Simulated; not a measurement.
# The crystal structure of K₃AsSe₃

K₃AsSe₃ in the cubic space group P2₁3, a = 9.895 Å. Cell and atoms were relaxed with PBE.

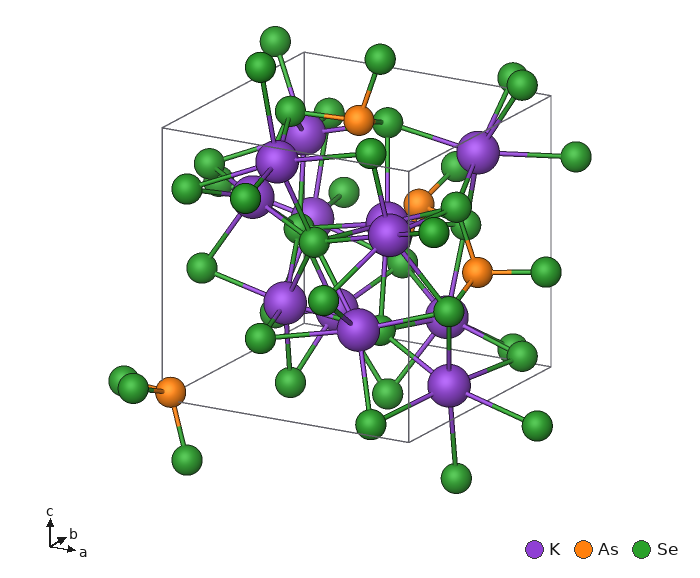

Thin lines mark the conventional cell. Atoms beyond the cell are drawn where they complete the neighbours of those inside.

Each K has six Se neighbours, 3.30–3.74 Å away. Each As has three Se neighbours, 2.43 Å away. Each Se is bound to one As and six K. Taken together, the bonds run through the whole crystal in three dimensions.

With 4 formula units in a cell of 969.0 Å³ the density is 2.94 g/cm³. The run says nothing on whether this crystal structure is the stable one.

Measured cost: 3.5 min on 4 threads of Arm Neoverse V2, shared host (cell relaxation, PBE, K3AsSe3, 28 atoms, k-mesh 3×3×3, cutoff 420 eV).
